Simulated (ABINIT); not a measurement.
# Bands of GaAs along high-symmetry lines

GaAs (space group F4̄3m, No. 216); a = 5.654 Å. These bands were computed with PBE in ABINIT (a plane-wave cutoff of 1225 eV). Dots are the computed points. Zero is the top of the valence band.

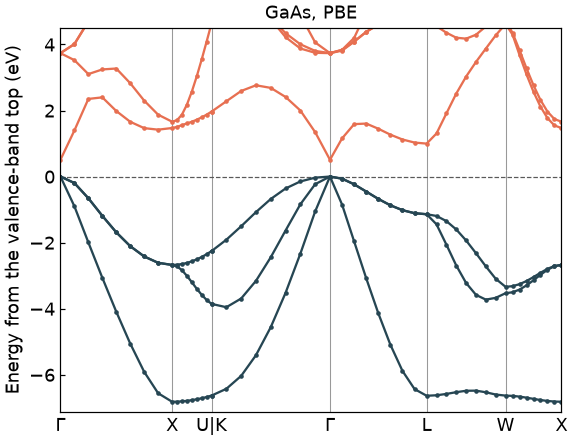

Both band edges lie at Γ on this path. The gap is 0.51 eV and direct on this path, to within 0.01 eV. The uppermost set of filled bands, three in number, spans 6.8 eV on these lines. PBE as a rule gives too small a gap, so the measured one is probably larger. The run leaves out spin–orbit coupling, which splits some of these bands by up to a few tenths of an eV.

| point | highest filled (eV) | lowest empty (eV) | difference (eV) |
| --- | --- | --- | --- |
| Γ | 0.00 | 0.51 | 0.51 |
| X | −2.68 | 1.47 | 4.15 |
| U | −2.26 | 1.97 | 4.22 |
| K | −2.26 | 1.97 | 4.22 |
| L | −1.14 | 1.00 | 2.14 |
| W | −3.34 | 4.62 | 7.96 |

Some of these levels lie outside the frame of the plot.

Measured cost of this study's runs, whether or not they are used above (ABINIT, PBE, GaAs, 2 atoms, cutoff 45 Ha), all on 4 MPI ranks of Arm Neoverse V2, shared host:

| run | k-mesh | wall time |
| --- | --- | --- |
| SCF | 6×6×6 | 21 s |
| bands | – | 23 s |

Each time is that of one step. Some steps read the files of earlier runs, which need not all be listed here.
